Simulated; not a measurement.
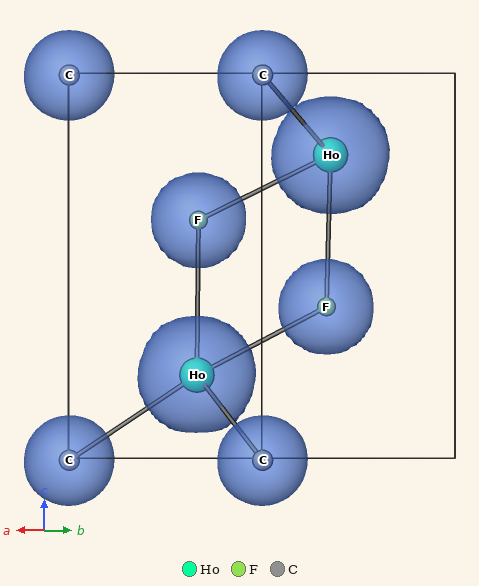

Ho$_{2}$CF$_{2}$. Isosurface of the valence electron density at 0.8 e/Å³ (blue), seen along [110]. Sticks mark near contacts.

Space group P1; a structure from a database of computed crystals, not necessarily the ambient phase; changed on purpose from its base cell (atoms moved at random by about 0.05 A); computed pressure about 6 GPa in this cell; the SCF solution may not be the lowest one; no Hubbard U on the f states and no spin–orbit coupling; the program warned that an open shell was started evenly filled and a starting moment wasn't kept; spin-polarised.

The calculation used an electronic-structure code, Kohn-Sham DFT of a periodic cell, PBE, built-in PAW.

Core electrons are frozen (PAW), and the valence fields are smoothed inside the atomic spheres.

The calculation's input:

```
crystal:
  lattice:
    - [3.6319861846, 0.0, 0.0]
    - [-1.8159930923, 3.145392302, 0.0]
    - [0.0, 0.0, 6.26982569]
  atoms:
    - { symbol: Ho, position: [0.672104, 0.355837, 0.787858], spin: 4.0 }
    - { symbol: Ho, position: [0.333265, 0.664756, 0.216426], spin: 4.0 }
    - { symbol: F, position: [0.332311, 0.672443, 0.618628] }
    - { symbol: F, position: [0.651813, 0.334709, 0.393567] }
    - { symbol: C, position: [-0.008847, 0.004386, -0.004711] }
hamiltonian:
  xc: pbe
  pseudopotentials: { kind: paw }
magnetization:
  spin_polarized: true
kpoints:
  mp_grid: { grid: [8, 8, 5] }
scf:
  occupations: { method: fermi_dirac, width: 0.05 }
output:
  forces: true
  stress: true
  eigenvalues: true
  write_density: true
  write_potential: true
  elf: true
  volumetric_format: npy
```

Command:

```sh
dft run input.yaml --threads 2 --pin off --max-ram 5120MiB --backend cpu --events-out ev --progress --plain --runs-dir out
```

Below, planes, directions and counts refer to the conventional cell (a = 3.63 Å, b = 3.63 Å, c = 6.27 Å, α = 90.00°, β = 90.00°, γ = 120.00°).

What does this surface tell about the bonding?

Answer. At this value the density breaks into separate islands; it holds about 80 % of the electrons treated as valence (semicore included). It bridges none of the near contacts. It is pinched off along the shortest Ho–F (2.32 Å), Ho–C (2.42 Å), Ho–F (2.38 Å) and Ho–F (2.47 Å) contacts. On the grid the lowest density along these lines, outside the cores, is 0.34 e/Å³ (Ho–F, 2.32 Å), 0.41 e/Å³ (Ho–C, 2.42 Å), 0.3 e/Å³ (Ho–F, 2.38 Å) and 0.22 e/Å³ (Ho–F, 2.47 Å).

Cost: the PBE single point behind this (5 atoms in its input) took 10 min of wall time on 2 threads of Arm Neoverse V1, with a peak memory of 1.1 GiB. The host was shared, and the program was a development build.
